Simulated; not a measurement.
# An interface of Ag on ZnSe

The task, for ZnSe: relax bulk Ag, strain Ag to the base's plane, then build the interface, and read its line-up and energy.

Computed with an electronic-structure code (DFT PBE, scalar-relativistic, plane waves, PAW, unless a step's input says otherwise).

**Experimental background.**

From “Reaction selectivity of homochiral versus heterochiral intermolecular reactions of prochiral terminal alkynes on surfaces”, 2019, pmc:6739358, for a bulk crystal of Ag: lattice constant a 4.086 Å.

The results are compared with them further down.

### 1 The structure to begin with

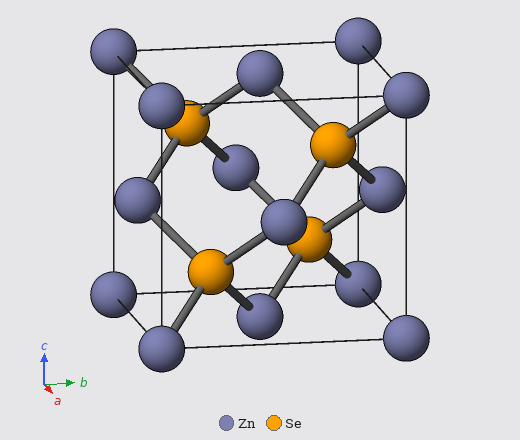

The starting structure, seen slightly off an axis (zinc blue, selenium orange). Atoms on the faces are drawn again on the opposite ones. The cell drawn here is the conventional one.

Structure file:

```xyz
2
Lattice="0.0000 2.8659 2.8659 2.8659 0.0000 2.8659 2.8659 2.8659 0.0000" Properties=species:S:1:pos:R:3 pbc="T T T"
Zn    0.0000    0.0000    0.0000
Se    1.4329    1.4329    1.4329
```

It goes back to an entry of the Materials Project.

This cell was relaxed beforehand with the same method: volume 23.54 Å³/atom, gap on the mesh 1.15 eV.

### 2 The second crystal, Ag

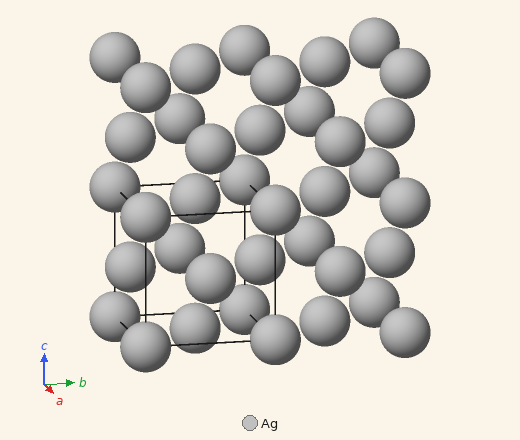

Bulk Ag as given (silver light grey).

### 3 Quick check of gap, pressure and forces (Ag)

Contents of input.yaml:

```yaml
crystal:
  lattice:
    - [0.0, 2.05217818, 2.05217818]
    - [2.05217818, 0.0, 2.05217818]
    - [2.05217818, 2.05217818, 0.0]
  atoms:
    - { symbol: Ag, position: [0.0, 0.0, 0.0] }
basis:
  ecutwfc: 420
kpoints:
  mp_grid: { grid: [8, 8, 8] }
hamiltonian:
  xc: pbe
scf:
  occupations: { method: gaussian, width: 0.1 }
output:
  forces: true
  stress: true
  eigenvalues: true
```

Run with:

```sh
> dft run input.yaml --threads 4 --pin off --max-ram 8192MiB --backend cpu --events-out ev --progress --plain --runs-dir out
```

What it wrote, shortened:

```text
Warning: RAYON_NUM_THREADS=4 ignored (pool sized by the plan → 4); use --threads N
[...]
Pseudopotentials: kind: paw
Pseudopotential: Ag, paw, valence charge 19, recommended cutoff 420 eV (normal), Ag.paw
Functional definition: PBE
[...]
Crystal: 1 atoms, lattice volume = 17.285 Å³
Basis set: ecut = 420 eV, 331 PW (Γ), exchange–correlation on 40×40×40 points (8 copies of the dense FFT grid, shifted against one another)
Bands: 14, of which v1, the nominal top of the filled ones, is band 10 counted from 1 (9 counted from 0)
Symmetry: 48 space group operations
Space group: Fm-3m (ITA 225), of the structure as read, at distance tolerance 2.6e-5 Å
k-points: 29 of 512
[...]
SCF converged after 6 iterations
Free energy (F): -7590.520002 eV
[...]
E sigma→0 (E₀):  -7590.518480 eV
Entropy (-TS):   -0.003045 eV (-3.045 meV/atom)
Fermi energy:    16.863376 eV
[...]
--- Forces (eV/Å), atoms counted from 1 ---
  atom   1  Ag    -0.00000000    -0.00000000     0.00000000
[...]
--- Stress (GPa, compression-positive) ---
        3.691363      -0.000000      -0.000000
        0.000000       3.691363      -0.000000
       -0.000000       0.000000       3.691363
  P = ⅓ Tr σ = 3.6914 GPa (36.914 kbar)
--- Band table (eV; the first three rows and the last of 29) ---
  k-point 0: bands = ["-74.8619", "-38.2582", "-38.2582", "-38.2582", "9.3757", "12.3266", "12.3266", "12.3266", "13.3413", "13.3413", "32.9170", "36.4188", "36.4188", "36.4188"]
[...]
```

Run time: 0.27 s. Hardware: 4 threads of Arm Neoverse V1, shared host; peak memory 0.26 GiB.

The probe gives pressure 3.7 GPa, largest force 0.00 eV/Å, gap on this mesh none (metal). By this gap the next run takes a mesh of 18×18×18.

### 4 Full relaxation (Ag)

Changes to input.yaml since step 3:

```diff
@@ -10,3 +10,3 @@
 kpoints:
-  mp_grid: { grid: [8, 8, 8] }
+  mp_grid: { grid: [18, 18, 18] }
 hamiltonian:
@@ -19 +19,10 @@
   eigenvalues: true
+  write_density: true
+  write_potential: true
+  elf: true
+  volumetric_format: npy
+relax:
+  adjacent_minimum: "off"
+  f_tol: 0.005
+  max_steps: 80
+  cell: { stress_tol: 0.05 }
```

Run with:

```sh
> dft run input.yaml --threads 4 --pin off --max-ram 8192MiB --backend cpu --events-out ev --progress --plain --runs-dir out
```

What it wrote:

```text
Warning: RAYON_NUM_THREADS=4 ignored (pool sized by the plan → 4); use --threads N
Engine: dft, aarch64-unknown-linux-gnu
[... 3 set-up lines as earlier in the session ...]
  parameter kappa = 0.804
  parameter beta = 0.06672455060314922
  exchange = pbe_x(kappa = kappa, mu = beta*pi^2/3)
  correlation = pbe_c(beta = beta)
Crystal: 1 atoms, lattice volume = 17.285 Å³
Basis set: ecut = 420 eV, 331 PW (Γ), exchange–correlation on 40×40×40 points (8 copies of the dense FFT grid, shifted against one another)
Bands: 14, of which v1, the nominal top of the filled ones, is band 10 counted from 1 (9 counted from 0)
[... 2 set-up lines as earlier in the session ...]
k-points: 195 of 5832
Non-local potential: Ag, projectors of the file, l = 0: 3, l = 1: 2, l = 2: 2, l = 3: 1
PAW form: soft (Blöchl's): semilocal exchange-correlation on the pseudo side does not see the compensation charge
PAW one-centre angular grid: Ag, 590 points (default); XC on 64 Gauss nodes
Initial density: superposition of atomic densities (neutral atoms: chi_scale 0, normalization atom), corrected by the library's trained network
Initial wavefunctions: pseudopotential atomic-orbital guess
Functional: x = pbe(κ = 0.804, μ = 0.2195149727645171), c = pbe(β = 0.06672455060314922)
SCF iter   1: F=—  HF=-7590.551190 eV  |F-HF|=—  |Δ(HF+E_count)|=         —  Δρ=8.11e-4  dr2=1.54e-5  ethr=1.77e-3  ⟨swp⟩=4.6  Hψ=13539  notcnv=0
preconditioner: auto → none  [insulator: Δε(μ)=0.163 eV  Ē_g=16.125 eV  σ=0.100 eV  W_gap=0.65  n_scr=8 (ndim 8)  ℏωp=29.6 eV  f_vac=0.000  D(μ)=0.20/eV (n_scr^D=0)  ε∞_Penn≈4.4]
SCF iter   2: F=—  HF=-7590.551381 eV  |F-HF|=—  |Δ(HF+E_count)|=   1.91e-4  Δρ=4.28e-4  dr2=4.81e-6  ethr=8.12e-8  ⟨swp⟩=2.1  Hψ=6192  notcnv=0
SCF iter   3: F=—  HF=-7590.551416 eV  |F-HF|=—  |Δ(HF+E_count)|=   3.51e-5  Δρ=2.17e-4  dr2=6.60e-6  ethr=2.53e-8  ⟨swp⟩=2.0  Hψ=4517  notcnv=0
SCF iter   4: F=—  HF=-7590.551415 eV  |F-HF|=—  |Δ(HF+E_count)|=   1.10e-6  Δρ=3.52e-5  dr2=1.77e-7  ethr=2.53e-8  ⟨swp⟩=2.1  Hψ=3721  notcnv=0
iter 5 did not close the SCF: its close was put off for the readings that it lacked (scf_convergence_deferred on its scf_iter line)
SCF iter   5: F=-7590.551415 eV  HF=-7590.551415 eV  |F-HF|=1.59e-9  |Δ(HF+E_count)|=   4.21e-8  Δρ=4.01e-6  dr2=3.14e-10  ethr=9.34e-10  ⟨swp⟩=2.1  Hψ=3742  notcnv=0
SCF iter   6: F=-7590.551415 eV  HF=-7590.551415 eV  |F-HF|=9.19e-11  |Δ(HF+E_count)|=   1.70e-9  Δρ=8.37e-7  dr2=1.08e-10  ethr=1.65e-12  ⟨swp⟩=4.8  Hψ=13345  notcnv=0
SCF 1 converged in 6 iterations: F = -7590.551415 eV  dr2 = 1.08e-10
relax step   1: F+E_penalty+E_count = -7590.55141469 eV  Δ(F+E_penalty+E_count) = +0.000e0 eV  max|allowed force component| = 0.000e0 eV/Å  Δτ_max = 0.0000 Å  P = +3.148 GPa  Ω = 17.285 Å³  (6 SCF iters, dr2 threshold 1.00e-7 eV, accepted)
Crystal: 1 atoms, lattice volume = 18.254 Å³
Basis set: ecut = 420 eV, 339 PW (Γ), exchange–correlation on 40×40×40 points (8 copies of the dense FFT grid, shifted against one another)
Initial density: handed on by an earlier stage of this run
Initial wavefunctions: those handed on with the density
iter 1 solved again at ethr=2.94e-5 eV; its pass at ethr=3.10e-3 eV (dr2=5.58e-3 eV) is discarded
SCF iter   1: F=—  HF=-7590.555180 eV  |F-HF|=—  |Δ(HF+E_count)|=         —  Δρ=5.20e-3  dr2=5.70e-3  ethr=2.94e-5  ⟨swp⟩=1.0  Hψ=18564  notcnv=0
preconditioner: auto → none  [insulator: Δε(μ)=0.121 eV  Ē_g=15.642 eV  σ=0.100 eV  W_gap=0.57  n_scr=8 (ndim 8)  ℏωp=28.8 eV  f_vac=0.000  D(μ)=0.24/eV (n_scr^D=0)  ε∞_Penn≈4.4]
SCF iter   2: F=—  HF=-7590.553929 eV  |F-HF|=—  |Δ(HF+E_count)|=   1.25e-3  Δρ=3.19e-3  dr2=1.05e-3  ethr=2.94e-5  ⟨swp⟩=2.1  Hψ=3901  notcnv=0
SCF iter   3: F=—  HF=-7590.553618 eV  |F-HF|=—  |Δ(HF+E_count)|=   3.11e-4  Δρ=8.13e-4  dr2=6.57e-5  ethr=5.51e-6  ⟨swp⟩=2.3  Hψ=4102  notcnv=0
SCF iter   4: F=—  HF=-7590.553588 eV  |F-HF|=—  |Δ(HF+E_count)|=   2.98e-5  Δρ=6.89e-5  dr2=2.95e-7  ethr=3.46e-7  ⟨swp⟩=2.0  Hψ=3934  notcnv=0
SCF iter   5: F=-7590.553588 eV  HF=-7590.553588 eV  |F-HF|=2.16e-9  |Δ(HF+E_count)|=   1.79e-7  Δρ=5.89e-6  dr2=1.91e-9  ethr=5.26e-10  ⟨swp⟩=7.2  Hψ=16180  notcnv=0
SCF 2 converged in 5 iterations: F = -7590.553588 eV  dr2 = 1.91e-9
relax step   2: F+E_penalty+E_count = -7590.55358841 eV  Δ(F+E_penalty+E_count) = -2.174e-3 eV  max|allowed force component| = 0.000e0 eV/Å  Δτ_max = 0.0000 Å  P = -1.974 GPa  Ω = 18.254 Å³  energy of the carried Pulay correction = -3.941e-4 eV  (5 SCF iters, dr2 threshold 1.00e-7 eV, accepted)
Crystal: 1 atoms, lattice volume = 17.868 Å³
iter 1 solved again at ethr=4.74e-6 eV; its pass at ethr=3.10e-3 eV (dr2=9.00e-4 eV) is discarded
SCF iter   1: F=—  HF=-7590.556618 eV  |F-HF|=—  |Δ(HF+E_count)|=         —  Δρ=2.04e-3  dr2=8.49e-4  ethr=4.74e-6  ⟨swp⟩=1.4  Hψ=17776  notcnv=0
preconditioner: auto → none  [insulator: Δε(μ)=0.142 eV  Ē_g=15.780 eV  σ=0.100 eV  W_gap=0.61  n_scr=8 (ndim 8)  ℏωp=29.1 eV  f_vac=0.000  D(μ)=0.21/eV (n_scr^D=0)  ε∞_Penn≈4.4]
SCF iter   2: F=—  HF=-7590.556431 eV  |F-HF|=—  |Δ(HF+E_count)|=   1.87e-4  Δρ=1.22e-3  dr2=1.50e-4  ethr=4.47e-6  ⟨swp⟩=2.1  Hψ=3906  notcnv=0
SCF iter   3: F=—  HF=-7590.556376 eV  |F-HF|=—  |Δ(HF+E_count)|=   5.55e-5  Δρ=3.09e-4  dr2=9.08e-6  ethr=7.88e-7  ⟨swp⟩=2.3  Hψ=4051  notcnv=0
SCF iter   4: F=—  HF=-7590.556375 eV  |F-HF|=—  |Δ(HF+E_count)|=   4.59e-7  Δρ=2.47e-5  dr2=3.63e-8  ethr=5.26e-10  ⟨swp⟩=5.9  Hψ=14661  notcnv=0
SCF iter   5: F=-7590.556375 eV  HF=-7590.556375 eV  |F-HF|=2.67e-10  |Δ(HF+E_count)|=   2.06e-8  Δρ=2.11e-6  dr2=2.35e-10  ethr=1.91e-10  ⟨swp⟩=4.0  Hψ=12775  notcnv=0
SCF 3 converged in 5 iterations: F = -7590.556375 eV  dr2 = 2.35e-10
relax step   3: F+E_penalty+E_count = -7590.55637512 eV  Δ(F+E_penalty+E_count) = -2.787e-3 eV  max|allowed force component| = 0.000e0 eV/Å  Δτ_max = 0.0000 Å  P = -0.164 GPa  Ω = 17.868 Å³  energy of the carried Pulay correction = -2.397e-4 eV  (5 SCF iters, dr2 threshold 1.00e-7 eV, accepted)
Crystal: 1 atoms, lattice volume = 17.836 Å³
iter 1 solved again at ethr=2.42e-8 eV; its pass at ethr=3.10e-3 eV (dr2=4.60e-6 eV) is discarded
SCF iter   1: F=—  HF=-7590.556406 eV  |F-HF|=—  |Δ(HF+E_count)|=         —  Δρ=1.71e-4  dr2=5.97e-6  ethr=2.42e-8  ⟨swp⟩=2.1  Hψ=17144  notcnv=0
preconditioner: auto → none  [insulator: Δε(μ)=0.142 eV  Ē_g=15.814 eV  σ=0.100 eV  W_gap=0.61  n_scr=8 (ndim 8)  ℏωp=29.2 eV  f_vac=0.000  D(μ)=0.21/eV (n_scr^D=0)  ε∞_Penn≈4.4]
SCF iter   2: F=—  HF=-7590.556405 eV  |F-HF|=—  |Δ(HF+E_count)|=   7.18e-7  Δρ=1.03e-4  dr2=1.06e-6  ethr=2.42e-8  ⟨swp⟩=2.1  Hψ=3928  notcnv=0
SCF iter   3: F=—  HF=-7590.556405 eV  |F-HF|=—  |Δ(HF+E_count)|=   3.33e-7  Δρ=2.68e-5  dr2=6.72e-8  ethr=5.59e-9  ⟨swp⟩=2.3  Hψ=4041  notcnv=0
SCF iter   4: F=-7590.556405 eV  HF=-7590.556405 eV  |F-HF|=1.66e-10  |Δ(HF+E_count)|=   1.14e-8  Δρ=2.15e-6  dr2=2.69e-10  ethr=3.54e-10  ⟨swp⟩=6.0  Hψ=11877  notcnv=0
SCF 4 converged in 4 iterations: F = -7590.556405 eV  dr2 = 2.69e-10
relax step   4: F+E_penalty+E_count = -7590.55640465 eV  Δ(F+E_penalty+E_count) = -2.953e-5 eV  max|allowed force component| = 0.000e0 eV/Å  Δτ_max = 0.0000 Å  P = -0.000 GPa  Ω = 17.836 Å³  energy of the carried Pulay correction = -2.267e-4 eV  (4 SCF iters, dr2 threshold 6.72e-8 eV, accepted)
Initial wavefunctions: pseudopotential atomic-orbital guess (no wavefunctions were taken with the density)
iter 1 solved again at ethr=2.85e-9 eV; its pass at ethr=3.10e-3 eV (dr2=5.41e-7 eV) is discarded
SCF iter   1: F=—  HF=-7590.556611 eV  |F-HF|=—  |Δ(HF+E_count)|=         —  Δρ=8.75e-5  dr2=2.48e-7  ethr=2.85e-9  ⟨swp⟩=3.1  Hψ=21269  notcnv=0
preconditioner: auto → none  [insulator: Δε(μ)=0.142 eV  Ē_g=15.816 eV  σ=0.100 eV  W_gap=0.61  n_scr=8 (ndim 8)  ℏωp=29.2 eV  f_vac=0.000  D(μ)=0.21/eV (n_scr^D=0)  ε∞_Penn≈4.4]
SCF iter   2: F=—  HF=-7590.556612 eV  |F-HF|=—  |Δ(HF+E_count)|=   6.73e-7  Δρ=3.94e-5  dr2=7.13e-8  ethr=1.30e-9  ⟨swp⟩=2.9  Hψ=4651  notcnv=0
SCF iter   3: F=—  HF=-7590.556612 eV  |F-HF|=—  |Δ(HF+E_count)|=   3.26e-8  Δρ=1.77e-5  dr2=1.26e-8  ethr=3.75e-10  ⟨swp⟩=2.3  Hψ=3678  notcnv=0
SCF iter   4: F=—  HF=-7590.556612 eV  |F-HF|=—  |Δ(HF+E_count)|=   8.54e-9  Δρ=2.14e-6  dr2=1.89e-10  ethr=6.61e-11  ⟨swp⟩=2.8  Hψ=4501  notcnv=0
SCF iter   5: F=-7590.556612 eV  HF=-7590.556612 eV  |F-HF|=1.82e-12  |Δ(HF+E_count)|=  3.82e-10  Δρ=2.32e-8  dr2=5.49e-14  ethr=1.00e-12  ⟨swp⟩=3.0  Hψ=10992  notcnv=0
SCF 5 converged in 5 iterations: F = -7590.556612 eV  dr2 = 5.49e-14
relax step   5: F+E_penalty+E_count = -7590.55661213 eV  Δ(F+E_penalty+E_count) = -2.075e-4 eV  max|allowed force component| = 0.000e0 eV/Å  Δτ_max = 0.0000 Å  P = -0.013 GPa  Ω = 17.836 Å³  stress off target by 1.30e-2 GPa  SCF on the basis re-selected at this cell (its energy is not comparable with the rows above)  (5 SCF iters)
basis re-selected at this cell: Δ(F+E_penalty+E_count) = -2.075e-4 eV, ΔP = -0.013 GPa vs the last step (what re-selecting the basis moved, of the pressure what is left beyond the Pulay correction that the steps carried, after the strain that the cell walked since its last selection, with what the two solves' SCF thresholds leave and, on support functions, any second-order correction that the steps lacked; it is no measure of the basis error at this ecutwfc). This SCF's stress stands 1.30e-2 GPa from its target on what of the cell is left free (relax.cell.stress_tol is 5.00e-2 GPa) and its largest allowed force component is 0.00e0 eV/Å (relax.f_tol is 5.00e-3 eV/Å): within both
SCF converged after 5 iterations
Free energy (F): -7590.556612 eV
Harris-Foulkes:  -7590.556612 eV  (|F-HF|=1.82e-12)
Internal energy: -7590.555538 eV  (E = F + TS)
E sigma→0 (E₀):  -7590.556075 eV
Entropy (-TS):   -0.001074 eV (-1.074 meV/atom)
Fermi energy:    16.334608 eV
--- Per-component energies (eV) ---
  E_band       = -250.629429
  E_kinetic    = 526.976241
  E_local      = -2263.796760  (includes V_loc(G=0)·N_el)
  E_nonlocal   = 80.041642
  E_hartree    = 1026.185906
  E_xc         = -184.724705
  E_vxc        = -234.699485  (∫ρ·V_xc dr)
  E_paw        = -3902.016922  (= ΣΔE_a)
  E_vpaw       = -411.523214  (= ΣTr[D̂ρ^β])
  E_aug_tail   = 0.000328  (compensation charges beyond the density's cutoff)
  E_ewald      = -2873.221268
  E_smearing   = -0.001074  (= −TS)
  E_closure    = 0.000000  (closes the sum)
  Σ components = -7590.556612   (vs F -7590.556612, Δ=0.00e0)
--- Forces (eV/Å), atoms counted from 1 ---
  atom   1  Ag     0.00000000    -0.00000000     0.00000000
  max |Σ_I F_I| component: 5.75e-32 eV/Å
--- Stress (GPa, compression-positive) ---
       -0.013012       0.000000       0.000000
       -0.000000      -0.013012      -0.000000
       -0.000000      -0.000000      -0.013012
  P = ⅓ Tr σ = -0.0130 GPa (-0.130 kbar)
--- Band table (eV; the first three rows and the last of 195) ---
  k-point 0: bands = ["-75.4846", "-38.8899", "-38.8899", "-38.8899", "8.9086", "11.7376", "11.7376", "11.7376", "12.6964", "12.6964", "32.1572", "35.4810", "35.4810", "35.4810"]
  k-point 1: bands = ["-75.4842", "-38.8940", "-38.8905", "-38.8905", "9.0021", "11.7170", "11.7628", "11.7628", "12.6868", "12.6868", "32.1655", "34.6638", "35.5103", "35.5103"]
  k-point 2: bands = ["-75.4830", "-38.9060", "-38.8923", "-38.8923", "9.2725", "11.6693", "11.8284", "11.8284", "12.6682", "12.6682", "31.8404", "33.3490", "35.5765", "35.5765"]
  k-point 194: bands = ["-75.4663", "-38.9883", "-38.9749", "-38.9435", "10.8955", "11.2570", "11.7482", "12.7385", "13.6284", "21.4916", "22.8202", "23.0226", "24.3713", "37.5491"]
--- Relaxed structure (4 steps of the walk, 4 accepted, 1 SCFs on fresh bases) ---
  F+E_penalty+E_count = -7590.55661213 eV   max|allowed force component| = 0.000e0 eV/Å   (the final SCF, on the basis selected at the relaxed cell)
  cell:  # Å, volume = 17.8360 Å³
    - [-1.1146125548721286e-35, 2.073749113060328, 2.073749113060328]
    - [2.073749113060328, 3.284126497844857e-34, 2.073749113060328]
    - [2.073749113060328, 2.073749113060328, 1.1544202262029069e-35]
  atoms:
    - { symbol: Ag, position: [0.0, 0.0, 0.0] }
```

Wall time 3.9 s (4 threads of Arm Neoverse V1, shared host); peak memory 0.33 GiB.

Step by step:

| step | energy from step 1 (eV/cell) | largest force component (eV/Å) | pressure (GPa) | volume (Å³) |
| --- | --- | --- | --- | --- |
| 1 | 0.0000 | 0.0000 | 3.15 | 17.29 |
| 2 | -0.0022 | 0.0000 | -1.97 | 18.25 |
| 3 | -0.0050 | 0.0000 | -0.16 | 17.87 |
| 4 | -0.0050 | 0.0000 | 0.00 | 17.84 |
| 5 | -0.0052 | 0.0000 | -0.01 | 17.84 |

Step 1 is the start. Step 5 repeats the geometry before it on a plane-wave basis chosen anew for that cell, so its energy need not be comparable with the rows above.

Lengths and angles in the start's conventional setting:

|  | before | after | change |
| --- | --- | --- | --- |
| a (Å) | 4.104 | 4.147 | +1.1 % |
| b (Å) | 4.104 | 4.147 | +1.1 % |
| c (Å) | 4.104 | 4.147 | +1.1 % |
| volume (Å³/atom) | 17.29 | 17.84 | +3.2 % |
| shortest distance (Å) | 2.902 | 2.933 | +1.1 % |
| space group (0.01 Å) | Fm-3m | Fm-3m | same |

The run keeps the 48 symmetry operations of the start, so it could not have lowered the symmetry.

The maps below are laid out on this run's own conventional cell (a, b, c = 4.147, 4.147, 4.147 Å).

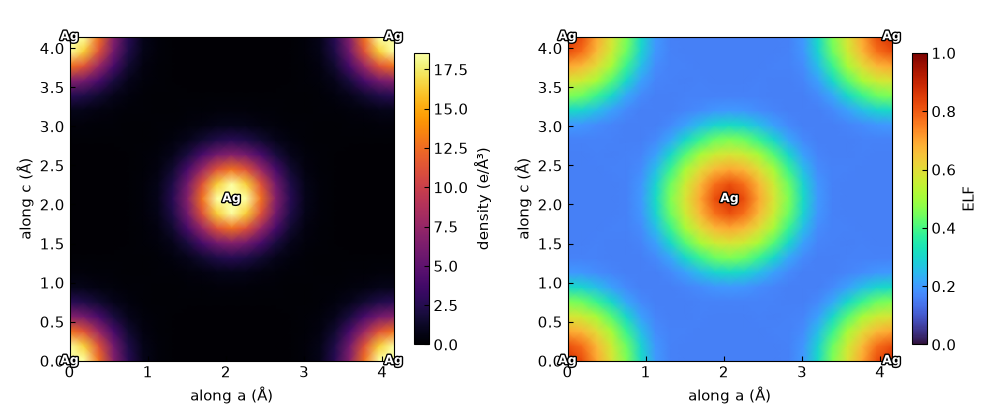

Density (left) and ELF (right) in a lattice plane of the grid's cell (edges 4.15 and 4.15 Å, at 0.000 of the third edge), which holds Ag. Only atoms in the plane are labelled; the density scale stops at 18.55 e/Å³. Both are smooth fields of the valence electrons: close to the nuclei they are not physical.

### 5 Changing settings: occupations.method fermi_dirac, occupations.width 0.2, n_extra_bands 8, accuracy low

Contents of input.yaml:

```yaml
crystal:
  lattice:
    - [0.0, 2.0737491131, 2.0737491131]
    - [2.0737491131, 0.0, 2.0737491131]
    - [2.0737491131, 2.0737491131, 0.0]
  atoms:
    - { symbol: Ag, position: [0.0, 0.0, 0.0] }
basis:
  ecutwfc: 420
kpoints:
  mp_grid: { grid: [18, 18, 18] }
hamiltonian:
  xc: pbe
scf:
  occupations: { method: fermi_dirac, width: 0.2 }
  n_extra_bands: 8
output:
  forces: true
  eigenvalues: true
  stress: true
accuracy: low
```

Run with:

```sh
> dft run input.yaml --threads 4 --pin off --max-ram 8192MiB --backend cpu --events-out ev --progress --plain --runs-dir out
```

What it wrote, shortened:

```text
Warning: RAYON_NUM_THREADS=4 ignored (pool sized by the plan → 4); use --threads N
scf.n_extra_bands = 8 over 10 filled bands (N_el = 19.0): the run solves 18 bands
[...]
[... 3 set-up lines as earlier in the session ...]
[...]
Crystal: 1 atoms, lattice volume = 17.836 Å³
[...]
  atom   1  Ag    -0.00000000    -0.00000000     0.00000000
[...]
--- Stress (GPa, compression-positive) ---
        0.106291      -0.000000      -0.000000
        0.000000       0.106291      -0.000000
       -0.000000      -0.000000       0.106291
  P = ⅓ Tr σ = 0.1063 GPa (1.063 kbar)
--- Band table (eV; the first three rows and the last of 195) ---
  k-point 0: bands = ["-75.4863", "-38.8915", "-38.8915", "-38.8915", "8.9085", "11.7365", "11.7365", "11.7365", "12.6951", "12.6951", "32.1571", "35.4809", "35.4809", "35.4809", "40.3049", "40.9534", "40.9534", "40.9534"]
[...]
```

Wall time 0.89 s (4 threads of Arm Neoverse V1, shared host); peak memory 0.31 GiB.

```tsv
run	ending	energy change	pressure (GPa)	gap (eV)	force (eV/Å)	cycles	time
step 4	converged	0	0.0	0.00	0.00	-	3.9 s
variant	converged	+1.1 meV/atom (σ→0)	0.1	0.00	0.00	6	0.89 s
```

Changing the smearing, band count and accuracy level moves the energy by +1.1 meV/atom (σ→0 values).

(Continued in part 2 of 3.)
